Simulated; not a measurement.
# LiBe: one candidate structure, part 2 of 4

Aim: relax LiBe from this start, structure listed in a database for this formula (P2_1/m, No. 11), and see where it ends.

DFT PBE, scalar-relativistic, plane waves, PAW. Earlier steps stand in the parts before.

## Step 3: Full relaxation

Contents of input.yaml:

```yaml
crystal:
  lattice:
    - [2.2959861536, 0.0, 0.0]
    - [0.0, 3.61277298, 0.0]
    - [-0.4017425219, 0.0, 5.5135259934]
  atoms:
    - { symbol: Li, position: [0.73684756, 0.25, 0.15485774] }
    - { symbol: Li, position: [0.26315244, 0.75, 0.84514226] }
    - { symbol: Be, position: [0.75641808, 0.25, 0.57617164] }
    - { symbol: Be, position: [0.24358192, 0.75, 0.42382836] }
basis:
  ecutwfc: 420
kpoints:
  mp_grid: { grid: [20, 12, 8] }
hamiltonian:
  xc: pbe
scf:
  occupations: { method: gaussian, width: 0.1 }
output:
  forces: true
  stress: true
  eigenvalues: true
  write_density: true
  write_potential: true
  elf: true
  volumetric_format: npy
relax:
  adjacent_minimum: "off"
  f_tol: 0.01
  max_steps: 80
  cell: { stress_tol: 0.05 }
```

Started as:

```sh
$ dft run input.yaml --threads 1 --pin off --max-ram 2560MiB --backend cpu --events-out ev --progress --plain --runs-dir out
```

Standard output:

```text
Warning: RAYON_NUM_THREADS=1 ignored (pool sized by the plan → 1); use --threads N
Engine: dft, aarch64-unknown-linux-gnu
Pseudopotentials: kind: paw
Pseudopotential: Li, paw, valence charge 3, recommended cutoff 420 eV (normal), Li.paw
Pseudopotential: Be, paw, valence charge 2, recommended cutoff 420 eV (normal), Be.paw
Functional definition: PBE
  parameter kappa = 0.804
  parameter beta = 0.06672455060314922
  exchange = pbe_x(kappa = kappa, mu = beta*pi^2/3)
  correlation = pbe_c(beta = beta)
Crystal: 4 atoms, lattice volume = 45.734 Å³
Basis set: ecut = 420 eV, 891 PW (Γ), exchange–correlation on 32×50×80 points (8 copies of the dense FFT grid, shifted against one another)
Bands: 9, of which v1, the nominal top of the filled ones, is band 5 counted from 1 (4 counted from 0)
Symmetry: 4 space group operations
Space group: P21/m (ITA 11), of the structure as read, at distance tolerance 3.6e-5 Å
k-points: 574 of 1920
Non-local potential: Li, projectors of the file, l = 0: 3, l = 1: 2, l = 2: 1
Non-local potential: Be, projectors of the file, l = 0: 2, l = 1: 2, l = 2: 1
PAW form: soft (Blöchl's): semilocal exchange-correlation on the pseudo side does not see the compensation charge
PAW one-centre angular grid: Li, 110 points (default); XC on 64 Gauss nodes
PAW one-centre angular grid: Be, 110 points (default); XC on 64 Gauss nodes
Initial density: superposition of atomic densities (neutral atoms: chi_scale 0, normalization atom), corrected by the library's trained network
Initial wavefunctions: pseudopotential atomic-orbital guess
Functional: x = pbe(κ = 0.804, μ = 0.2195149727645171), c = pbe(β = 0.06672455060314922)
SCF iter   1: F=—  HF=-594.265035 eV  |F-HF|=—  |Δ(HF+E_count)|=         —  Δρ=1.95e-3  dr2=3.87e-3  ethr=1.77e-3  ⟨swp⟩=5.0  Hψ=35554  notcnv=0
preconditioner: auto → none  [metal: Δε(μ)=0.012 eV  Ē_g=6.942 eV  σ=0.100 eV  W_gap=0.07  n_scr=8 (ndim 8)  ℏωp=13.4 eV  f_vac=0.000  D(μ)=1.02/eV (n_scr^D=4)  sad-step TF]
SCF iter   2: F=—  HF=-594.264508 eV  |F-HF|=—  |Δ(HF+E_count)|=   5.28e-4  Δρ=1.26e-3  dr2=1.58e-3  ethr=3.87e-5  ⟨swp⟩=1.0  Hψ=9758  notcnv=0
SCF iter   3: F=—  HF=-594.264177 eV  |F-HF|=—  |Δ(HF+E_count)|=   3.31e-4  Δρ=2.38e-4  dr2=1.67e-4  ethr=1.58e-5  ⟨swp⟩=1.6  Hψ=5957  notcnv=0
SCF iter   4: F=—  HF=-594.264138 eV  |F-HF|=—  |Δ(HF+E_count)|=   3.90e-5  Δρ=8.59e-5  dr2=3.34e-6  ethr=1.67e-6  ⟨swp⟩=1.8  Hψ=5866  notcnv=0
SCF iter   5: F=—  HF=-594.264099 eV  |F-HF|=—  |Δ(HF+E_count)|=   3.82e-5  Δρ=1.82e-5  dr2=2.76e-7  ethr=3.34e-8  ⟨swp⟩=2.1  Hψ=7703  notcnv=0
SCF iter   6: F=-594.264099 eV  HF=-594.264099 eV  |F-HF|=4.74e-10  |Δ(HF+E_count)|=   6.13e-8  Δρ=1.27e-6  dr2=5.45e-10  ethr=1.00e-9  ⟨swp⟩=7.2  Hψ=23949  notcnv=0
SCF 1 converged in 6 iterations: F = -594.264099 eV  dr2 = 5.45e-10
relax step   1: F+E_penalty+E_count = -594.26409943 eV  Δ(F+E_penalty+E_count) = +0.000e0 eV  max|allowed force component| = 3.744e-2 eV/Å  Δτ_max = 0.0000 Å  P = -0.179 GPa  Ω = 45.734 Å³  (6 SCF iters, dr2 threshold 1.00e-7 eV, accepted)
Crystal: 4 atoms, lattice volume = 45.728 Å³
Basis set: ecut = 420 eV, 887 PW (Γ), exchange–correlation on 32×50×80 points (8 copies of the dense FFT grid, shifted against one another)
Initial density: handed on by an earlier stage of this run
Initial wavefunctions: those handed on with the density
iter 1 solved again at ethr=9.34e-6 eV; its pass at ethr=3.10e-3 eV (dr2=9.34e-4 eV) is discarded
SCF iter   1: F=—  HF=-594.265249 eV  |F-HF|=—  |Δ(HF+E_count)|=         —  Δρ=5.90e-4  dr2=9.57e-4  ethr=9.34e-6  ⟨swp⟩=1.0  Hψ=38940  notcnv=0
preconditioner: auto → none  [metal: Δε(μ)=0.004 eV  Ē_g=6.965 eV  σ=0.100 eV  W_gap=0.02  n_scr=8 (ndim 8)  ℏωp=13.5 eV  f_vac=0.000  D(μ)=1.00/eV (n_scr^D=4)]
SCF iter   2: F=—  HF=-594.265157 eV  |F-HF|=—  |Δ(HF+E_count)|=   9.20e-5  Δρ=4.52e-4  dr2=5.71e-4  ethr=9.34e-6  ⟨swp⟩=2.1  Hψ=6377  notcnv=0
SCF iter   3: F=—  HF=-594.265020 eV  |F-HF|=—  |Δ(HF+E_count)|=   1.37e-4  Δρ=9.28e-5  dr2=3.63e-6  ethr=5.71e-6  ⟨swp⟩=1.5  Hψ=5723  notcnv=0
SCF iter   4: F=—  HF=-594.264980 eV  |F-HF|=—  |Δ(HF+E_count)|=   4.01e-5  Δρ=1.40e-5  dr2=9.18e-8  ethr=4.00e-9  ⟨swp⟩=8.9  Hψ=36331  notcnv=0
SCF iter   5: F=-594.264980 eV  HF=-594.264980 eV  |F-HF|=3.35e-9  |Δ(HF+E_count)|=   2.13e-8  Δρ=2.80e-6  dr2=6.61e-9  ethr=9.18e-10  ⟨swp⟩=4.6  Hψ=23456  notcnv=0
SCF 2 converged in 5 iterations: F = -594.264980 eV  dr2 = 6.61e-9
relax step   2: F+E_penalty+E_count = -594.26498009 eV  Δ(F+E_penalty+E_count) = -8.807e-4 eV  max|allowed force component| = 1.955e-2 eV/Å  Δτ_max = 0.0091 Å  P = -0.027 GPa  Ω = 45.728 Å³  energy of the carried Pulay correction = +6.484e-7 eV  (5 SCF iters, dr2 threshold 4.00e-7 eV, accepted)
Crystal: 4 atoms, lattice volume = 45.614 Å³
Basis set: ecut = 420 eV, 885 PW (Γ), exchange–correlation on 32×50×80 points (8 copies of the dense FFT grid, shifted against one another)
iter 1 solved again at ethr=5.64e-6 eV; its pass at ethr=3.10e-3 eV (dr2=5.64e-4 eV) is discarded
SCF iter   1: F=—  HF=-594.265630 eV  |F-HF|=—  |Δ(HF+E_count)|=         —  Δρ=7.02e-4  dr2=6.18e-4  ethr=5.64e-6  ⟨swp⟩=1.9  Hψ=42243  notcnv=0
preconditioner: auto → none  [metal: Δε(μ)=0.010 eV  Ē_g=6.982 eV  σ=0.100 eV  W_gap=0.05  n_scr=8 (ndim 8)  ℏωp=13.5 eV  f_vac=0.000  D(μ)=0.92/eV (n_scr^D=4)]
SCF iter   2: F=—  HF=-594.265543 eV  |F-HF|=—  |Δ(HF+E_count)|=   8.70e-5  Δρ=3.70e-4  dr2=2.80e-4  ethr=5.64e-6  ⟨swp⟩=2.0  Hψ=6549  notcnv=0
SCF iter   3: F=—  HF=-594.265481 eV  |F-HF|=—  |Δ(HF+E_count)|=   6.19e-5  Δρ=1.81e-4  dr2=1.49e-5  ethr=2.80e-6  ⟨swp⟩=1.7  Hψ=5877  notcnv=0
SCF iter   4: F=—  HF=-594.265449 eV  |F-HF|=—  |Δ(HF+E_count)|=   3.20e-5  Δρ=3.42e-5  dr2=2.71e-7  ethr=1.49e-7  ⟨swp⟩=2.1  Hψ=6741  notcnv=0
SCF iter   5: F=-594.265450 eV  HF=-594.265450 eV  |F-HF|=7.26e-10  |Δ(HF+E_count)|=   2.17e-7  Δρ=2.13e-6  dr2=8.88e-10  ethr=2.31e-9  ⟨swp⟩=7.6  Hψ=31446  notcnv=0
SCF 3 converged in 5 iterations: F = -594.265450 eV  dr2 = 8.88e-10
relax step   3: F+E_penalty+E_count = -594.26544959 eV  Δ(F+E_penalty+E_count) = -4.695e-4 eV  max|allowed force component| = 3.068e-2 eV/Å  Δτ_max = 0.0120 Å  P = +0.341 GPa  Ω = 45.614 Å³  energy of the carried Pulay correction = +1.281e-5 eV  (5 SCF iters, dr2 threshold 2.31e-7 eV, accepted)
[... from here on, the SCF cycles and remarks between the steps are left out ...]
relax step   4: F+E_penalty+E_count = -594.26616947 eV  Δ(F+E_penalty+E_count) = -7.199e-4 eV  max|allowed force component| = 1.660e-2 eV/Å  Δτ_max = 0.0095 Å  P = +0.216 GPa  Ω = 45.882 Å³  energy of the carried Pulay correction = -1.581e-5 eV  (4 SCF iters, dr2 threshold 4.00e-7 eV, accepted)
relax step   5: F+E_penalty+E_count = -594.26730088 eV  Δ(F+E_penalty+E_count) = -1.131e-3 eV  max|allowed force component| = 2.117e-2 eV/Å  Δτ_max = 0.0183 Å  P = +0.027 GPa  Ω = 46.499 Å³  energy of the carried Pulay correction = -8.112e-5 eV  (5 SCF iters, dr2 threshold 4.00e-7 eV, accepted)
relax step   6: F+E_penalty+E_count = -594.26789817 eV  Δ(F+E_penalty+E_count) = -5.973e-4 eV  max|allowed force component| = 1.699e-2 eV/Å  Δτ_max = 0.0138 Å  P = -0.037 GPa  Ω = 46.973 Å³  energy of the carried Pulay correction = -1.307e-4 eV  (5 SCF iters, dr2 threshold 1.59e-7 eV, accepted)
relax step   7: F+E_penalty+E_count = -594.26949174 eV  Δ(F+E_penalty+E_count) = -1.594e-3 eV  max|allowed force component| = 3.094e-2 eV/Å  Δτ_max = 0.0265 Å  P = +0.030 GPa  Ω = 47.759 Å³  energy of the carried Pulay correction = -2.118e-4 eV  (6 SCF iters, dr2 threshold 6.41e-8 eV, accepted)
relax step   8: F+E_penalty+E_count = -594.27312773 eV  Δ(F+E_penalty+E_count) = -3.636e-3 eV  max|allowed force component| = 9.651e-2 eV/Å  Δτ_max = 0.0398 Å  P = +0.309 GPa  Ω = 48.813 Å³  energy of the carried Pulay correction = -3.185e-4 eV  (5 SCF iters, dr2 threshold 4.00e-7 eV, accepted)
relax step   9: F+E_penalty+E_count = -594.26983378 eV  Δ(F+E_penalty+E_count) = +3.294e-3 eV  max|allowed force component| = 1.828e-1 eV/Å  Δτ_max = 0.0274 Å  P = -0.552 GPa  Ω = 49.807 Å³  energy of the carried Pulay correction = -4.169e-4 eV  (7 SCF iters, dr2 threshold 4.00e-7 eV, rejected (line search))
relax step  10: F+E_penalty+E_count = -594.28352174 eV  Δ(F+E_penalty+E_count) = -1.039e-2 eV  max|allowed force component| = 6.506e-2 eV/Å  Δτ_max = 0.0113 Å  P = +0.091 GPa  Ω = 49.093 Å³  energy of the carried Pulay correction = -3.464e-4 eV  (10 SCF iters, accepted)
relax step  11: F+E_penalty+E_count = -594.29342250 eV  Δ(F+E_penalty+E_count) = -9.901e-3 eV  max|allowed force component| = 4.485e-2 eV/Å  Δτ_max = 0.0081 Å  P = -0.233 GPa  Ω = 49.497 Å³  energy of the carried Pulay correction = -3.864e-4 eV  (6 SCF iters, dr2 threshold 4.00e-7 eV, accepted)
relax step  12: F+E_penalty+E_count = -594.29801884 eV  Δ(F+E_penalty+E_count) = -4.596e-3 eV  max|allowed force component| = 2.878e-1 eV/Å  Δτ_max = 0.0299 Å  P = -0.254 GPa  Ω = 49.382 Å³  energy of the carried Pulay correction = -3.751e-4 eV  (6 SCF iters, dr2 threshold 4.00e-7 eV, accepted)
relax step  13: F+E_penalty+E_count = -594.31362744 eV  Δ(F+E_penalty+E_count) = -1.561e-2 eV  max|allowed force component| = 3.528e-1 eV/Å  Δτ_max = 0.0505 Å  P = +0.370 GPa  Ω = 48.746 Å³  energy of the carried Pulay correction = -3.117e-4 eV  (7 SCF iters, dr2 threshold 4.00e-7 eV, accepted)
relax step  14: F+E_penalty+E_count = -594.31659097 eV  Δ(F+E_penalty+E_count) = -2.964e-3 eV  max|allowed force component| = 1.158e-2 eV/Å  Δτ_max = 0.0299 Å  P = -1.183 GPa  Ω = 50.133 Å³  energy of the carried Pulay correction = -4.488e-4 eV  (6 SCF iters, dr2 threshold 4.00e-7 eV, accepted)
relax step  15: F+E_penalty+E_count = -594.32681750 eV  Δ(F+E_penalty+E_count) = -1.023e-2 eV  max|allowed force component| = 7.043e-3 eV/Å  Δτ_max = 0.0164 Å  P = +0.054 GPa  Ω = 48.982 Å³  energy of the carried Pulay correction = -3.353e-4 eV  (5 SCF iters, dr2 threshold 4.00e-7 eV, accepted)
relax step  16: F+E_penalty+E_count = -594.32756212 eV  Δ(F+E_penalty+E_count) = -7.446e-4 eV  max|allowed force component| = 1.018e-2 eV/Å  Δτ_max = 0.0067 Å  P = +0.014 GPa  Ω = 48.971 Å³  energy of the carried Pulay correction = -3.342e-4 eV  (5 SCF iters, dr2 threshold 1.65e-7 eV, accepted)
relax step  17: F+E_penalty+E_count = -594.32363405 eV  Δ(F+E_penalty+E_count) = +3.928e-3 eV  max|allowed force component| = 4.215e-2 eV/Å  Δτ_max = 0.0197 Å  P = -0.028 GPa  Ω = 49.194 Å³  energy of the carried Pulay correction = -3.565e-4 eV  (6 SCF iters, dr2 threshold 4.35e-8 eV, rejected (line search))
relax step  18: F+E_penalty+E_count = -594.32776151 eV  Δ(F+E_penalty+E_count) = -1.994e-4 eV  max|allowed force component| = 6.639e-3 eV/Å  Δτ_max = 0.0053 Å  P = +0.002 GPa  Ω = 49.038 Å³  energy of the carried Pulay correction = -3.410e-4 eV  (8 SCF iters, accepted)
relax step  19: F+E_penalty+E_count = -594.32779968 eV  Δ(F+E_penalty+E_count) = -3.816e-5 eV  max|allowed force component| = 3.046e-3 eV/Å  Δτ_max = 0.0057 Å  P = +0.015 GPa  Ω = 49.058 Å³  energy of the carried Pulay correction = -3.430e-4 eV  (5 SCF iters, dr2 threshold 6.92e-9 eV, accepted)
relax step  20: F+E_penalty+E_count = -594.32781704 eV  Δ(F+E_penalty+E_count) = -1.736e-5 eV  max|allowed force component| = 9.921e-4 eV/Å  Δτ_max = 0.0018 Å  P = +0.003 GPa  Ω = 49.066 Å³  energy of the carried Pulay correction = -3.437e-4 eV  (5 SCF iters, dr2 threshold 6.95e-9 eV, accepted)
relax step  21: F+E_penalty+E_count = -594.33223304 eV  Δ(F+E_penalty+E_count) = -4.416e-3 eV  max|allowed force component| = 8.594e-4 eV/Å  Δτ_max = 0.0000 Å  P = +0.091 GPa  Ω = 49.066 Å³  stress off target by 2.10e-1 GPa  SCF on the basis re-selected at this cell (its energy is not comparable with the rows above)  (7 SCF iters)
relax step  22: F+E_penalty+E_count = -594.33233646 eV  Δ(F+E_penalty+E_count) = -1.034e-4 eV  max|allowed force component| = 1.297e-2 eV/Å  Δτ_max = 0.0024 Å  P = +0.002 GPa  Ω = 49.217 Å³  energy of the carried Pulay correction = -1.338e-5 eV  (4 SCF iters, dr2 threshold 1.11e-7 eV, accepted)
relax step  23: F+E_penalty+E_count = -594.33237922 eV  Δ(F+E_penalty+E_count) = -4.276e-5 eV  max|allowed force component| = 1.108e-3 eV/Å  Δτ_max = 0.0036 Å  P = -0.000 GPa  Ω = 49.245 Å³  energy of the carried Pulay correction = -1.598e-5 eV  (5 SCF iters, dr2 threshold 1.05e-8 eV, accepted)
relax step  24: F+E_penalty+E_count = -594.33238820 eV  Δ(F+E_penalty+E_count) = -8.985e-6 eV  max|allowed force component| = 1.198e-3 eV/Å  Δτ_max = 0.0049 Å  P = +0.002 GPa  Ω = 49.255 Å³  energy of the carried Pulay correction = -1.689e-5 eV  (6 SCF iters, accepted)
iter 1 solved again at ethr=1.32e-7 eV; its pass at ethr=3.10e-3 eV (dr2=1.32e-5 eV) is discarded
SCF iter   1: F=—  HF=-594.332309 eV  |F-HF|=—  |Δ(HF+E_count)|=         —  Δρ=1.73e-5  dr2=5.48e-9  ethr=1.32e-7  ⟨swp⟩=2.0  Hψ=48376  notcnv=0
eigensolver tolerance schedule: the retry pair's looser diagonalisation over-reported the residual by 2416.91 of it (diagonalisation noise at 0.12 of the residual, at the tolerance the schedule requests for it); recorded, not acted on — ethr = c·dr2/N_el stays at c = 1.0e-1
SCF iter   2: F=—  HF=-594.332406 eV  |F-HF|=—  |Δ(HF+E_count)|=   9.70e-5  Δρ=8.69e-6  dr2=4.05e-9  ethr=5.48e-11  ⟨swp⟩=2.6  Hψ=9220  notcnv=0
SCF iter   3: F=—  HF=-594.332406 eV  |F-HF|=—  |Δ(HF+E_count)|=   1.07e-7  Δρ=5.71e-6  dr2=1.36e-9  ethr=4.05e-11  ⟨swp⟩=1.8  Hψ=5957  notcnv=0
SCF iter   4: F=—  HF=-594.332406 eV  |F-HF|=—  |Δ(HF+E_count)|=   6.04e-8  Δρ=2.86e-6  dr2=1.14e-10  ethr=1.36e-11  ⟨swp⟩=1.4  Hψ=5721  notcnv=0
SCF iter   5: F=-594.332406 eV  HF=-594.332406 eV  |F-HF|=3.46e-9  |Δ(HF+E_count)|=   1.73e-8  Δρ=1.17e-6  dr2=1.63e-11  ethr=1.00e-12  ⟨swp⟩=4.9  Hψ=17359  notcnv=0
SCF 25 converged in 5 iterations: F = -594.332406 eV  dr2 = 1.63e-11
relax step  25: F+E_penalty+E_count = -594.33240605 eV  Δ(F+E_penalty+E_count) = -1.785e-5 eV  max|allowed force component| = 1.203e-3 eV/Å  Δτ_max = 0.0000 Å  P = +0.002 GPa  Ω = 49.255 Å³  stress off target by 1.28e-2 GPa  SCF on the basis re-selected at this cell (its energy is not comparable with the rows above)  (5 SCF iters)
basis re-selected at this cell: Δ(F+E_penalty+E_count) = -1.785e-5 eV, ΔP = -0.000 GPa vs the last step (what re-selecting the basis moved, of the pressure what is left beyond the Pulay correction that the steps carried, after the strain that the cell walked since its last selection, with what the two solves' SCF thresholds leave and, on support functions, any second-order correction that the steps lacked; it is no measure of the basis error at this ecutwfc). This SCF's stress stands 1.28e-2 GPa from its target on what of the cell is left free (relax.cell.stress_tol is 5.00e-2 GPa) and its largest allowed force component is 1.20e-3 eV/Å (relax.f_tol is 1.00e-2 eV/Å): within both
SCF converged after 5 iterations
Free energy (F): -594.332406 eV
Harris-Foulkes:  -594.332406 eV  (|F-HF|=3.46e-9)
Internal energy: -594.327249 eV  (E = F + TS)
E sigma→0 (E₀):  -594.329828 eV
Entropy (-TS):   -0.005157 eV (-1.289 meV/atom)
Fermi energy:    3.324720 eV
--- Per-component energies (eV) ---
  E_band       = -168.021150
  E_kinetic    = 82.460185
  E_local      = -250.926013  (includes V_loc(G=0)·N_el)
  E_nonlocal   = -56.880526
  E_hartree    = 76.230388
  E_xc         = -59.182619
  E_vxc        = -66.884752  (∫ρ·V_xc dr)
  E_paw        = -161.237365  (= ΣΔE_a)
  E_vpaw       = -28.250839  (= ΣTr[D̂ρ^β])
  E_aug_tail   = 0.000022  (compensation charges beyond the density's cutoff)
  E_ewald      = -224.791321
  E_smearing   = -0.005157  (= −TS)
  E_closure    = 0.000000  (closes the sum)
  Σ components = -594.332406   (vs F -594.332406, Δ=0.00e0)
--- Forces (eV/Å), atoms counted from 1 ---
  atom   1  Li    -0.00010647    -0.00000000     0.00018092
  atom   2  Li     0.00010647     0.00000000    -0.00018092
  atom   3  Be     0.00058552     0.00000000     0.00120267
  atom   4  Be    -0.00058552    -0.00000000    -0.00120267
  max |Σ_I F_I| component: 0.00e0 eV/Å
--- Stress (GPa, compression-positive) ---
        0.005276      -0.000000       0.011316
       -0.000000       0.003856      -0.000000
        0.011316      -0.000000      -0.004225
  P = ⅓ Tr σ = 0.0016 GPa (0.016 kbar)
--- Band table (eV; the first three rows and the last of 574) ---
  k-point 0: bands = ["-42.5314", "-42.5186", "-4.5511", "-0.3718", "0.8893", "5.9932", "7.0484", "9.6326", "11.9647"]
  k-point 1: bands = ["-42.5314", "-42.5186", "-4.5483", "-0.4892", "1.1007", "5.9962", "6.5695", "10.1957", "11.9665"]
  k-point 2: bands = ["-42.5314", "-42.5186", "-4.5414", "-0.6965", "1.5763", "5.6944", "6.0035", "11.2984", "11.9710"]
  k-point 573: bands = ["-42.4623", "-42.4623", "1.3838", "1.3838", "6.1030", "6.1030", "6.2285", "6.2285", "7.7623"]
--- Relaxed structure (23 steps of the walk, 21 accepted, 2 SCFs on fresh bases) ---
  F+E_penalty+E_count = -594.33240605 eV   max|allowed force component| = 1.203e-3 eV/Å   (the final SCF, on the basis selected at the relaxed cell)
  cell:  # Å, volume = 49.2548 Å³
    - [2.478392040763597, -1.8262516497644146e-17, 0.08224706249363772]
    - [-2.873637806832678e-17, 2.982016325438054, -1.6841730828064982e-16]
    - [-0.23615305820709684, -2.538295616760239e-16, 6.656672712779757]
  atoms:
    - { symbol: Li, position: [0.748494119312141, 0.25, 0.1771606473121212] }
    - { symbol: Li, position: [0.25150588068785884, 0.7500000000000002, 0.8228393526878789] }
    - { symbol: Be, position: [0.7503434148577945, 0.25, 0.5647442641886032] }
    - { symbol: Be, position: [0.24965658514220568, 0.7500000000000001, 0.4352557358113967] }
```

Run time: 7.7 min. Hardware: 1 thread of Arm Neoverse V1, shared host; peak memory 0.56 GiB.

Relaxation path:

```csv
step,energy from step 1 (eV/cell),largest force component (eV/Å),pressure (GPa),volume (Å³)
1,0.0000,0.0374,-0.18,45.73
2,-0.0009,0.0196,-0.03,45.73
3,-0.0014,0.0307,0.34,45.61
4,-0.0021,0.0166,0.22,45.88
5,-0.0032,0.0212,0.03,46.50
6,-0.0038,0.0170,-0.04,46.97
7,-0.0054,0.0309,0.03,47.76
8,-0.0090,0.0965,0.31,48.81
9,-0.0057,0.1828,-0.55,49.81
10,-0.0194,0.0651,0.09,49.09
11,-0.0293,0.0448,-0.23,49.50
12,-0.0339,0.2878,-0.25,49.38
13,-0.0495,0.3528,0.37,48.75
14,-0.0525,0.0116,-1.18,50.13
15,-0.0627,0.0070,0.05,48.98
16,-0.0635,0.0102,0.01,48.97
17,-0.0595,0.0422,-0.03,49.19
18,-0.0637,0.0066,0.00,49.04
19,-0.0637,0.0030,0.02,49.06
20,-0.0637,0.0010,0.00,49.07
21,-0.0681,0.0009,0.09,49.07
22,-0.0682,0.0130,0.00,49.22
23,-0.0683,0.0011,0.00,49.24
24,-0.0683,0.0012,0.00,49.25
25,-0.0683,0.0012,0.00,49.25
```

Step 1 is the start. Steps 21, 25 each repeat the geometry before them on a plane-wave basis chosen anew, so the energy can jump there without any move. Steps 9, 17 were tried and not accepted.

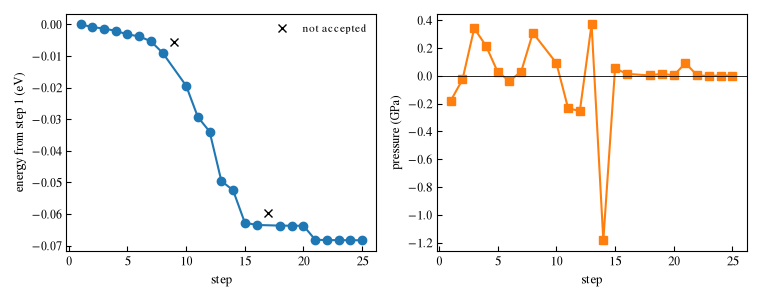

Energy and pressure along the relaxation.

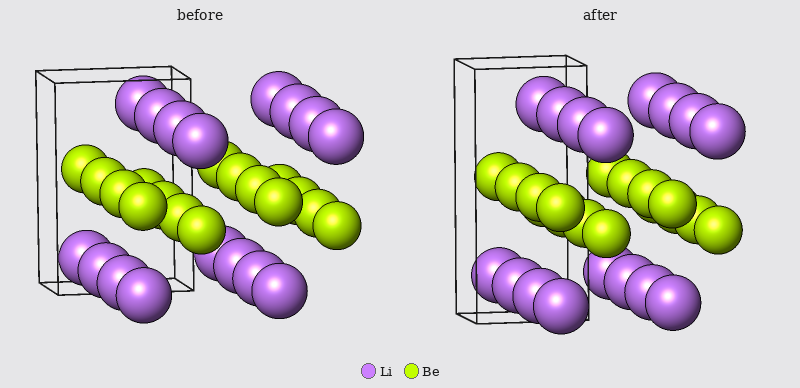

The structure before (left) and after (right) the relaxation, drawn at the same scale.

|  | before | after | change |
| --- | --- | --- | --- |
| a (Å) | 2.296 | 2.480 | +8.0 % |
| b (Å) | 3.613 | 2.982 | -17.5 % |
| c (Å) | 5.528 | 6.661 | +20.5 % |
| β (°) | 94.17 | 90.13 | -4.3 % |
| volume (Å³/atom) | 11.43 | 12.31 | +7.7 % |
| shortest distance (Å) | 2.284 | 2.122 | -7.1 % |
| space group (0.01 Å) | P2_1/m | P2_1/m | same |

Forces and stress were held to the start's 4 operations: a distortion of lower symmetry was not tested.

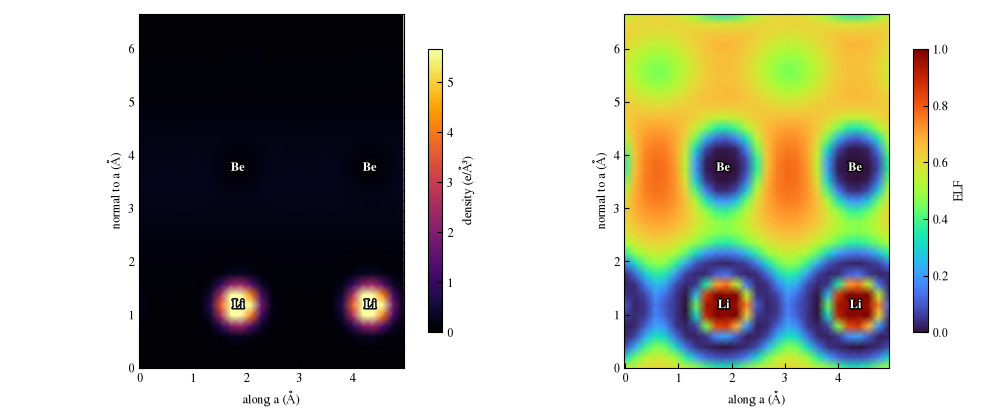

Density (left) and ELF (right) in a lattice plane of the grid's cell (edges 2.48 and 6.66 Å, at 0.250 of the third edge), which holds Li and Be. Only atoms in the plane are labelled; the density scale stops at 5.66 e/Å³. Both are smooth fields of the valence electrons: close to the nuclei they are not physical.

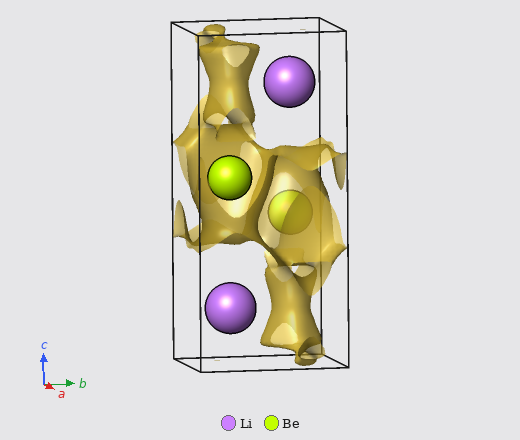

Surface of ELF = 0.61, drawn in one cell.

The highest ELF values outside the cores: 0.78 on the Be–Be line, 1.2 Å from Be; 0.67 between the atoms, 1.8 Å from Li; 0.67 beside Be, off the lines to its neighbours, 1.5 Å from Be.

(Continued in part 3 of 4.)
